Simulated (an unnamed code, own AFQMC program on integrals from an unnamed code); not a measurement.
**HSOF (singlet): quantum Monte Carlo beside coupled cluster, cc-pVDZ**

How near does AFQMC come to the top of the ladder for HSOF (singlet)?

Computed with the unnamed code, Gaussian basis, and an in-house AFQMC program on its integrals; all values are calculated. Level: cc-pVDZ, frozen cores.

To be run: PBE (unrestricted); r2SCAN (unrestricted); PBE0 (unrestricted); B3LYP (unrestricted); wB97M-V (unrestricted); B2PLYP (unrestricted); CCSD(T) on RHF; CCSDT(Q) on RHF; CCSD(T) on RHF; MP2 on RHF; Phaseless AFQMC, CISD trial on RHF; Phaseless AFQMC, single-determinant trial on RHF; UHF; CCSD(T) on UHF; Phaseless AFQMC, CISD trial on UHF; Phaseless AFQMC, single-determinant trial on UHF.

4 further runs of the same task are left out: 4 that didn't finish.

## 1. The system

The geometry is a PBE0/def2-TZVP stationary point (not a proven minimum).

4 atoms, charge 0, spin multiplicity 1.

Atoms are counted from 1 here; the program's logs count them from 0.

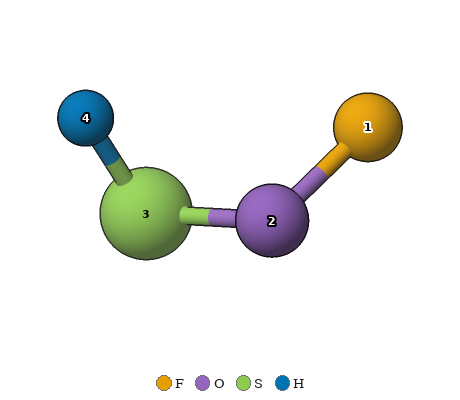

The structure; fluorine amber, oxygen purple, sulfur green, hydrogen blue; atoms are numbered from 1 in the order of the file.

## 2. PBE (unrestricted)

Input file in.yaml:

```yaml
crystal:
  periodic: [false, false, false]
  atoms:
    - {symbol: F, position_ang: [0.001948, 0.323099, 1.494280]}
    - {symbol: O, position_ang: [-0.081115, -0.649483, 0.353691]}
    - {symbol: S, position_ang: [0.077503, 0.117771, -1.023132]}
    - {symbol: H, position_ang: [-1.214710, 0.472871, -1.231275]}
basis:
  gaussian: {orbitals: cc-pVDZ}
magnetization: {spin_polarized: true, initial_magnetization: 0}
hamiltonian: {xc: {name: PBE}}
output: {orbitals: {seedname: orbitals}}
```

The run is started by

```
> dft run in.yaml --threads 1 --pin off --events-out ev --progress --plain --max-ram 1843MiB
```

Standard output:

```text
Functional definition: PBE
  name "PBE"
  cite "Perdew, Burke & Ernzerhof, Phys. Rev. Lett. 77, 3865 (1996) doi:10.1103/PhysRevLett.77.3865"
  parent pbe
  parameter kappa = 0.804
  parameter beta = 0.06672455060314922
  exchange = pbe_x(kappa = kappa, mu = beta*pi^2/3)
  correlation = pbe_c(beta = beta)
580 factors; their error is unknown
mean field evaluation 1: about -15601.2971 eV, gradient 2.0e1 eV
mean field evaluation 2: about -15595.7418 eV, gradient 4.1e1 eV
mean field evaluation 4: about -15602.6009 eV, gradient 3.1e0 eV
mean field evaluation 8: about -15602.6471 eV, gradient 1.3e-1 eV
mean field evaluation 16: about -15602.6117 eV, gradient 2.8e-5 eV
mean field -15602.61168689 eV, -573.3854036631 hartree, gradient 2.8e-5 eV, S^2 0.000000; 0 other end points of the search recorded, 0 dependent functions left out
reference -15602.61170425 eV, -573.3854043012 hartree; 17, 17 occupied and 34, 34 virtual orbitals, 580 factors
Total energy: -15602.61170425 eV, -573.3854043012 hartree
```

Run time: 1.3 s. Hardware: 1 thread of Arm Neoverse V1, shared host.

From the report: ⟨S²⟩ of the determinant 0.000 (pure singlet: 0.00).

## 3. r2SCAN (unrestricted)

Edit in.yaml of step 2 so:

```diff
@@ -10,3 +10,2 @@
 magnetization: {spin_polarized: true, initial_magnetization: 0}
-hamiltonian: {xc: {name: PBE}}
-output: {orbitals: {seedname: orbitals}}
+hamiltonian: {xc: {name: r2SCAN}}
```

The command is unchanged.

Standard output:

```text
Functional definition: r2SCAN
  name "r2SCAN"
  cite "Furness, Kaplan, Ning, Perdew & Sun, J. Phys. Chem. Lett. 11, 8208 (2020) doi:10.1021/acs.jpclett.0c02405"
  cite "Furness, Kaplan, Ning, Perdew & Sun, J. Phys. Chem. Lett. 11, 9248 (2020) doi:10.1021/acs.jpclett.0c03077"
  parent r2scan
  parameter k0 = 0.174
  parameter k1 = 0.065
  parameter a1 = 4.9479
  exchange = r2scan_x(k0 = k0, k1 = k1, a1 = a1)
  correlation = r2scan_c
580 factors; their error is unknown
mean field evaluation 1: about -15607.5317 eV, gradient 1.9e1 eV
mean field evaluation 2: about -15602.8800 eV, gradient 3.8e1 eV
mean field evaluation 4: about -15608.7831 eV, gradient 4.5e0 eV
mean field evaluation 8: about -15608.8254 eV, gradient 9.2e-2 eV
mean field evaluation 16: about -15608.8255 eV, gradient 4.6e-6 eV
mean field -15608.82546030 eV, -573.6137556240 hartree, gradient 4.6e-6 eV, S^2 0.000000; 0 other end points of the search recorded, 0 dependent functions left out
reference -15608.82546535 eV, -573.6137558097 hartree; 17, 17 occupied and 34, 34 virtual orbitals, 580 factors
Total energy: -15608.82546535 eV, -573.6137558097 hartree
```

It took 2.9 s on 1 thread of Arm Neoverse V1, shared host.

From the report: ⟨S²⟩ of the determinant 0.000 (pure singlet: 0.00).

## 4. PBE0 (unrestricted)

Edit in.yaml of step 3 so:

```diff
@@ -10,2 +10,3 @@
 magnetization: {spin_polarized: true, initial_magnetization: 0}
-hamiltonian: {xc: {name: r2SCAN}}
+hamiltonian: {xc: {name: PBE0}}
+output: {orbitals: {seedname: orbitals}}
```

The command is unchanged.

Standard output:

```text
Functional definition: PBE0
  name "PBE0"
  cite "Adamo & Barone, J. Chem. Phys. 110, 6158 (1999) doi:10.1063/1.478522"
  cite "Perdew, Burke & Ernzerhof, Phys. Rev. Lett. 77, 3865 (1996) doi:10.1103/PhysRevLett.77.3865"
  parent pbe
  parameter a = 0.25
  parameter kappa = 0.804
  parameter beta = 0.06672455060314922
  exchange = (1 - a)*pbe_x(kappa = kappa, mu = beta*pi^2/3) + a*exact_x
  correlation = pbe_c(beta = beta)
496 factors; integrals over basis functions are off by at most 1.3e-3 eV
mean field evaluation 1: about -15601.5675 eV, gradient 1.8e1 eV
mean field evaluation 2: about -15599.5807 eV, gradient 3.0e1 eV
mean field evaluation 4: about -15602.7978 eV, gradient 3.5e0 eV
mean field evaluation 8: about -15602.9821 eV, gradient 1.6e-1 eV
mean field evaluation 16: about -15602.9823 eV, gradient 1.4e-5 eV
mean field -15602.98227089 eV, -573.3990223739 hartree, gradient 1.4e-5 eV, S^2 0.000000; 0 other end points of the search recorded, 0 dependent functions left out
reference -15602.98228416 eV, -573.3990228616 hartree; 17, 17 occupied and 34, 34 virtual orbitals, 496 factors
Total energy: -15602.98228416 eV, -573.3990228616 hartree
```

Wall time 1.8 s (1 thread of Arm Neoverse V1, shared host).

From the report: ⟨S²⟩ of the determinant 0.000 (pure singlet: 0.00).

## 5. B3LYP (unrestricted)

Edit in.yaml of step 4 so:

```diff
@@ -10,3 +10,2 @@
 magnetization: {spin_polarized: true, initial_magnetization: 0}
-hamiltonian: {xc: {name: PBE0}}
-output: {orbitals: {seedname: orbitals}}
+hamiltonian: {xc: {name: B3LYP}}
```

The command is unchanged.

Standard output:

```text
Functional definition: B3LYP
  name "B3LYP"
  cite "Stephens, Devlin, Chabalowski & Frisch, J. Phys. Chem. 98, 11623 (1994) doi:10.1021/j100096a001"
  cite "Becke, Phys. Rev. A 38, 3098 (1988) doi:10.1103/PhysRevA.38.3098"
  cite "Lee, Yang & Parr, Phys. Rev. B 37, 785 (1988) doi:10.1103/PhysRevB.37.785"
  cite "Vosko, Wilk & Nusair, Can. J. Phys. 58, 1200 (1980) doi:10.1139/p80-159"
  parameter a0 = 0.2
  parameter ax = 0.72
  parameter ac = 0.81
  exchange = (1 - a0 - ax)*slater_x + ax*b88_x + a0*exact_x
  correlation = (1 - ac)*vwn_rpa_c + ac*lyp_c
496 factors; integrals over basis functions are off by at most 1.3e-3 eV
mean field evaluation 1: about -15610.2456 eV, gradient 2.1e1 eV
mean field evaluation 2: about -15607.0297 eV, gradient 3.6e1 eV
mean field evaluation 4: about -15611.7966 eV, gradient 4.1e0 eV
mean field evaluation 8: about -15611.9638 eV, gradient 1.5e-1 eV
mean field evaluation 16: about -15611.9640 eV, gradient 6.3e-5 eV
mean field -15611.96395801 eV, -573.7290932877 hartree, gradient 6.3e-5 eV, S^2 0.000000; 0 other end points of the search recorded, 0 dependent functions left out
reference -15611.96410248 eV, -573.7290985968 hartree; 17, 17 occupied and 34, 34 virtual orbitals, 496 factors
Total energy: -15611.96410248 eV, -573.7290985968 hartree
```

Wall time 1.8 s (1 thread of Arm Neoverse V1, shared host).

From the report: ⟨S²⟩ of the determinant 0.000 (pure singlet: 0.00).

## 6. wB97M-V (unrestricted)

Edit in.yaml of step 5 so:

```diff
@@ -10,2 +10,3 @@
 magnetization: {spin_polarized: true, initial_magnetization: 0}
-hamiltonian: {xc: {name: B3LYP}}
+hamiltonian: {xc: {name: wB97M-V}}
+output: {orbitals: {seedname: orbitals}}
```

Launched as before.

Standard output:

```text
Functional definition: wB97M-V
  name "wB97M-V"
  cite "Mardirossian & Head-Gordon, J. Chem. Phys. 144, 214110 (2016) doi:10.1063/1.4952647"
  cite "Becke, J. Chem. Phys. 107, 8554 (1997) doi:10.1063/1.475007"
  cite "Vydrov & Van Voorhis, J. Chem. Phys. 133, 244103 (2010) doi:10.1063/1.3521275"
  # Of w^i u^j: cxij and so on, Table III.
  parameter omega = 0.3/bohr
  parameter cx = 0.15
  parameter cx01 = 1.007
  parameter cx10 = 0.259
  parameter css00 = 0.443
  parameter css04 = -1.437
  parameter css10 = -4.535
  parameter css20 = -3.390
  parameter css43 = 4.278
  parameter cos00 = 1.000
  parameter cos10 = 1.358
  parameter cos20 = 2.924
  parameter cos21 = -8.812
  parameter cos60 = -1.390
  parameter cos61 = 9.142
  parameter b = 6.0
  parameter c = 0.01
  gx(w, u) = 1 - cx + cx01*u + cx10*w
  gss(w, u) = css00 + css04*u^4 + css10*w + css20*w^2 + css43*w^4*u^3
  gos(w, u) = cos00 + cos10*w + (cos20 + cos21*u)*w^2 + (cos60 + cos61*u)*w^6
  exchange = spin_sum(e_x_unif_sr(omega)*gx(b97_w, b97_u_x)) + cx*exact_x_sr(omega) + exact_x_lr(omega)
  correlation = spin_sum(e_c_pw_mod_same_spin*gss(b97_w, b97_u_same))
      + integral(e_c_pw_mod_opposite_spin*gos(b97_w_opposite, b97_u_opposite)) + vv10(b, c)
496 factors; integrals over basis functions are off by at most 1.3e-3 eV
118 factors; integrals over basis functions are off by at most 7.7e-6 eV
mean field evaluation 1: about -15607.9752 eV, gradient 1.9e1 eV
mean field evaluation 2: about -15608.0126 eV, gradient 2.2e1 eV
mean field evaluation 4: about -15609.5004 eV, gradient 2.1e0 eV
mean field evaluation 8: about -15609.6054 eV, gradient 1.3e-1 eV
mean field evaluation 16: about -15609.6058 eV, gradient 4.0e-4 eV
mean field -15609.60584998 eV, -573.6424344159 hartree, gradient 5.4e-5 eV, S^2 0.000000; 0 other end points of the search recorded, 0 dependent functions left out
reference -15609.60587105 eV, -573.6424351901 hartree; 17, 17 occupied and 34, 34 virtual orbitals, 496 factors
Total energy: -15609.60587105 eV, -573.6424351901 hartree
```

It took 8 s on 1 thread of Arm Neoverse V1, shared host.

From the report: ⟨S²⟩ of the determinant 0.000 (pure singlet: 0.00).

## 7. B2PLYP (unrestricted)

Edit in.yaml of step 6 so:

```diff
@@ -10,3 +10,3 @@
 magnetization: {spin_polarized: true, initial_magnetization: 0}
-hamiltonian: {xc: {name: wB97M-V}}
-output: {orbitals: {seedname: orbitals}}
+hamiltonian: {xc: {name: B2PLYP}}
+correlation: {electrons: outside_noble_gas}
```

The command is unchanged.

Standard output:

```text
Functional definition: B2PLYP
  name "B2PLYP"
  cite "Grimme, J. Chem. Phys. 124, 034108 (2006) doi:10.1063/1.2148954"
  cite "Becke, Phys. Rev. A 38, 3098 (1988) doi:10.1103/PhysRevA.38.3098"
  cite "Lee, Yang & Parr, Phys. Rev. B 37, 785 (1988) doi:10.1103/PhysRevB.37.785"
  parameter a = 0.53
  parameter c = 0.27
  exchange = (1 - a)*b88_x + a*exact_x
  correlation = (1 - c)*lyp_c + c*(mp2_os + mp2_ss)
496 factors; integrals over basis functions are off by at most 1.3e-3 eV
mean field evaluation 1: about -15597.3641 eV, gradient 1.9e1 eV
mean field evaluation 2: about -15597.4157 eV, gradient 1.9e1 eV
mean field evaluation 4: about -15599.1667 eV, gradient 2.7e0 eV
mean field evaluation 8: about -15599.2159 eV, gradient 4.7e-1 eV
mean field evaluation 16: about -15599.2183 eV, gradient 2.6e-4 eV
mean field evaluation 32: about -15599.2173 eV, gradient 1.2e-1 eV
mean field -15599.21826397 eV, -573.2606976709 hartree, gradient 3.0e-6 eV, S^2 0.000000; 2 other end points of the search recorded, 0 dependent functions left out
7 core orbitals not correlated: weight in the atoms' cores, before any rotation towards them, 1.000 or more for the frozen orbitals, at most 0.000 for the correlated occupied ones
reference -15599.21835662 eV, -573.2607010757 hartree; 10, 10 occupied and 34, 34 virtual orbitals, 496 factors
second order -17.65771746 eV of doubles, -0.00000000 eV of singles
Total energy: -15603.98594033 eV, -573.4359065457 hartree
```

It took 3.9 s on 1 thread of Arm Neoverse V1, shared host.

From the report: ⟨S²⟩ of the determinant 0.000 (pure singlet: 0.00).

## 8. CCSD(T) on RHF

Edit in.yaml of step 7 so:

```diff
@@ -9,4 +9,3 @@
   gaussian: {orbitals: cc-pVDZ}
-magnetization: {spin_polarized: true, initial_magnetization: 0}
-hamiltonian: {xc: {name: B2PLYP}}
-correlation: {electrons: outside_noble_gas}
+magnetization: {spin_polarized: false}
+correlation: {method: ccsd_t, electrons: outside_noble_gas, hamiltonian_folder: ham}
```

The command is unchanged.

Standard output:

```text
Functional definition: HF
  name "HF"
  cite "Fock, Z. Phys. 61, 126 (1930) doi:10.1007/BF01340294"
  parent pbe
  exchange = exact_x
  correlation = 0
496 factors; integrals over basis functions are off by at most 1.3e-3 eV
mean field evaluation 1: about -15568.6323 eV, gradient 2.8e1 eV
mean field evaluation 2: about -15568.7332 eV, gradient 2.8e1 eV
mean field evaluation 4: about -15571.1537 eV, gradient 4.0e0 eV
mean field evaluation 8: about -15571.2973 eV, gradient 9.4e-1 eV
mean field evaluation 16: about -15571.3061 eV, gradient 2.9e-6 eV
mean field evaluation 32: about -15571.2963 eV, gradient 8.9e-1 eV
mean field -15571.30606452 eV, -572.2349432608 hartree, gradient 2.9e-6 eV, S^2 0.000000; 1 other end points of the search recorded, 0 dependent functions left out; unrestricted orbitals would lower it
7 core orbitals not correlated: weight in the atoms' cores, before any rotation towards them, 1.000 or more for the frozen orbitals, at most 0.000 for the correlated occupied ones
reference -15571.30606452 eV, -572.2349432608 hartree; 10, 10 occupied and 34, 34 virtual orbitals, 496 factors
second order -14.20480799 eV of doubles, -0.00000000 eV of singles
cycle   1  -14.21504949 eV  change   -1.0e-2 eV  update   1.0e-1
cycle   2  -14.69248853 eV  change   -4.8e-1 eV  update   3.5e-2
cycle   3  -14.82805206 eV  change   -1.4e-1 eV  update   2.0e-2
cycle   4  -14.82030096 eV  change    7.8e-3 eV  update   6.9e-3
cycle   5  -14.82308782 eV  change   -2.8e-3 eV  update   4.5e-3
cycle   6  -14.82337235 eV  change   -2.8e-4 eV  update   1.7e-3
cycle   7  -14.82257836 eV  change    7.9e-4 eV  update   1.0e-3
cycle   8  -14.82253787 eV  change    4.0e-5 eV  update   3.1e-4
cycle   9  -14.82276543 eV  change   -2.3e-4 eV  update   1.4e-4
cycle  10  -14.82269307 eV  change    7.2e-5 eV  update   6.9e-5
cycle  11  -14.82273873 eV  change   -4.6e-5 eV  update   4.1e-5
cycle  12  -14.82273773 eV  change    1.0e-6 eV  update   2.0e-5
perturbative correction -0.45719853 eV, -0.0168017362 hartree
Total energy: -15586.58600079 eV, -572.7964705615 hartree
```

Wall time 1.1 s (1 thread of Arm Neoverse V1, shared host).

From the report: correlation -15.2799 eV; T1 0.019; largest double amplitude 0.07.

This run also writes the integrals to the folder ham.

## 9. CCSDT(Q) on RHF

Edit in.yaml of step 8 so:

```diff
@@ -10,2 +10,2 @@
 magnetization: {spin_polarized: false}
-correlation: {method: ccsd_t, electrons: outside_noble_gas, hamiltonian_folder: ham}
+correlation: {method: ccsdt_q, electrons: outside_noble_gas}
```

The command is unchanged.

Standard output:

```text
Functional definition: HF
  name "HF"
  cite "Fock, Z. Phys. 61, 126 (1930) doi:10.1007/BF01340294"
  parent pbe
  exchange = exact_x
  correlation = 0
933 factors; integrals over basis functions are off by at most 2.0e-7 eV
mean field evaluation 1: about -15568.6306 eV, gradient 2.8e1 eV
mean field evaluation 2: about -15568.7286 eV, gradient 2.8e1 eV
mean field evaluation 4: about -15571.1539 eV, gradient 4.0e0 eV
mean field evaluation 8: about -15571.2975 eV, gradient 9.4e-1 eV
mean field evaluation 16: about -15571.3063 eV, gradient 1.4e-6 eV
mean field evaluation 32: about -15571.2966 eV, gradient 9.0e-1 eV
mean field -15571.30629886 eV, -572.2349518725 hartree, gradient 1.4e-6 eV, S^2 0.000000; 1 other end points of the search recorded, 0 dependent functions left out; unrestricted orbitals would lower it
7 core orbitals not correlated: weight in the atoms' cores, before any rotation towards them, 1.000 or more for the frozen orbitals, at most 0.000 for the correlated occupied ones
reference -15571.30629886 eV, -572.2349518725 hartree; 10, 10 occupied and 34, 34 virtual orbitals, 933 factors
second order -14.20489274 eV of doubles, -0.00000000 eV of singles
cycle   1  -14.21508837 eV  change   -1.0e-2 eV  update   1.1e-1
cycle   2  -14.88170714 eV  change   -6.7e-1 eV  update   5.9e-2
cycle   3  -15.30830677 eV  change   -4.3e-1 eV  update   3.0e-2
cycle   4  -15.30137951 eV  change    6.9e-3 eV  update   1.3e-2
cycle   5  -15.29123257 eV  change    1.0e-2 eV  update   8.8e-3
cycle   6  -15.29716653 eV  change   -5.9e-3 eV  update   4.3e-3
cycle   7  -15.30351673 eV  change   -6.4e-3 eV  update   2.6e-3
cycle   8  -15.29959701 eV  change    3.9e-3 eV  update   9.8e-4
cycle   9  -15.29863210 eV  change    9.6e-4 eV  update   5.6e-4
cycle  10  -15.29967046 eV  change   -1.0e-3 eV  update   2.8e-4
cycle  11  -15.29893105 eV  change    7.4e-4 eV  update   1.6e-4
cycle  12  -15.29894396 eV  change   -1.3e-5 eV  update   7.8e-5
cycle  13  -15.29902005 eV  change   -7.6e-5 eV  update   4.6e-5
cycle  14  -15.29902685 eV  change   -6.8e-6 eV  update   2.6e-5
cycle  15  -15.29902985 eV  change   -3.0e-6 eV  update   1.5e-5
cycle  16  -15.29904791 eV  change   -1.8e-5 eV  update   9.1e-6
cycle  17  -15.29905293 eV  change   -5.0e-6 eV  update   5.1e-6
cycle  18  -15.29905292 eV  change    1.7e-8 eV  update   3.0e-6
cycle  19  -15.29905485 eV  change   -1.9e-6 eV  update   1.6e-6
perturbative correction -0.06822543 eV, -0.0025072383 hartree
Total energy: -15586.67357914 eV, -572.7996890065 hartree
```

Wall time 91 s (1 thread of Arm Neoverse V1, shared host); peak memory 0.75 GiB.

From the report: correlation -15.3673 eV; T1 0.020; largest double amplitude 0.08.

## 10. CCSD(T) on RHF

Edit in.yaml of step 9 so:

```diff
@@ -8,4 +8,4 @@
 basis:
-  gaussian: {orbitals: cc-pVDZ}
+  gaussian: {orbitals: def2-TZVPP}
 magnetization: {spin_polarized: false}
-correlation: {method: ccsdt_q, electrons: outside_noble_gas}
+correlation: {method: ccsd_t, electrons: outside_noble_gas}
```

The command is unchanged.

Standard output:

```text
Functional definition: HF
  name "HF"
  cite "Fock, Z. Phys. 61, 126 (1930) doi:10.1007/BF01340294"
  parent pbe
  exchange = exact_x
  correlation = 0
732 factors; integrals over basis functions are off by at most 9.7e-4 eV
mean field evaluation 1: about -15570.3199 eV, gradient 3.1e1 eV
mean field evaluation 2: about -15570.5689 eV, gradient 3.2e1 eV
mean field evaluation 4: about -15573.5245 eV, gradient 4.8e0 eV
mean field evaluation 8: about -15573.7320 eV, gradient 1.2e0 eV
mean field evaluation 16: about -15573.7469 eV, gradient 1.3e-6 eV
mean field evaluation 32: about -15573.5476 eV, gradient 6.4e0 eV
mean field -15573.74685036 eV, -572.3246404861 hartree, gradient 1.8e-6 eV, S^2 0.000000; 1 other end points of the search recorded, 0 dependent functions left out; unrestricted orbitals would lower it
7 core orbitals not correlated: weight in the atoms' cores, before any rotation towards them, 1.000 or more for the frozen orbitals, at most 0.000 for the correlated occupied ones
reference -15573.74685036 eV, -572.3246404861 hartree; 10, 10 occupied and 101, 101 virtual orbitals, 732 factors
second order -18.50908326 eV of doubles, -0.00000000 eV of singles
cycle   1  -18.27522624 eV  change    2.3e-1 eV  update   1.1e-1
cycle   2  -18.87660598 eV  change   -6.0e-1 eV  update   4.0e-2
cycle   3  -19.03082066 eV  change   -1.5e-1 eV  update   2.2e-2
cycle   4  -19.01617258 eV  change    1.5e-2 eV  update   8.2e-3
cycle   5  -19.01832686 eV  change   -2.2e-3 eV  update   5.6e-3
cycle   6  -19.02063767 eV  change   -2.3e-3 eV  update   2.2e-3
cycle   7  -19.02017319 eV  change    4.6e-4 eV  update   1.4e-3
cycle   8  -19.01958988 eV  change    5.8e-4 eV  update   4.1e-4
cycle   9  -19.01984841 eV  change   -2.6e-4 eV  update   2.1e-4
cycle  10  -19.01975506 eV  change    9.3e-5 eV  update   8.8e-5
cycle  11  -19.01979597 eV  change   -4.1e-5 eV  update   5.2e-5
cycle  12  -19.01982036 eV  change   -2.4e-5 eV  update   2.9e-5
cycle  13  -19.01982700 eV  change   -6.6e-6 eV  update   1.6e-5
perturbative correction -0.84483852 eV, -0.0310472430 hartree
Total energy: -15593.61151589 eV, -573.0546534793 hartree
```

Run time: 15 s. Hardware: 1 thread of Arm Neoverse V1, shared host; peak memory 0.51 GiB.

From the report: correlation -19.8647 eV; T1 0.020; largest double amplitude 0.05.

## 11. MP2 on RHF

Edit in.yaml of step 10 so:

```diff
@@ -8,4 +8,4 @@
 basis:
-  gaussian: {orbitals: def2-TZVPP}
+  gaussian: {orbitals: "def2-QZVPP.json"}
 magnetization: {spin_polarized: false}
-correlation: {method: ccsd_t, electrons: outside_noble_gas}
+correlation: {method: mp2, electrons: outside_noble_gas}
```

The command is unchanged.

Standard output:

```text
Functional definition: HF
  name "HF"
  cite "Fock, Z. Phys. 61, 126 (1930) doi:10.1007/BF01340294"
  parent pbe
  exchange = exact_x
  correlation = 0
1323 factors; integrals over basis functions are off by at most 8.8e-4 eV
mean field evaluation 1: about -15570.9293 eV, gradient 3.2e1 eV
mean field evaluation 2: about -15571.0801 eV, gradient 3.2e1 eV
mean field evaluation 4: about -15574.0488 eV, gradient 4.9e0 eV
mean field evaluation 8: about -15574.2617 eV, gradient 1.3e0 eV
mean field evaluation 16: about -15574.2775 eV, gradient 2.6e-6 eV
mean field -15574.27747937 eV, -572.3441407425 hartree, gradient 2.7e-6 eV, S^2 0.000000; 1 other end points of the search recorded, 0 dependent functions left out; unrestricted orbitals would lower it
7 core orbitals not correlated: weight in the atoms' cores, before any rotation towards them, 1.000 or more for the frozen orbitals, at most 0.000 for the correlated occupied ones
reference -15574.27747937 eV, -572.3441407425 hartree; 10, 10 occupied and 197, 197 virtual orbitals, 1323 factors
second order -20.13623218 eV of doubles, -0.00000000 eV of singles
Total energy: -15594.41371155 eV, -573.0841336264 hartree
```

It took 10 s on 1 thread of Arm Neoverse V1, shared host; peak memory 0.44 GiB.

[end of part 1 of 2]
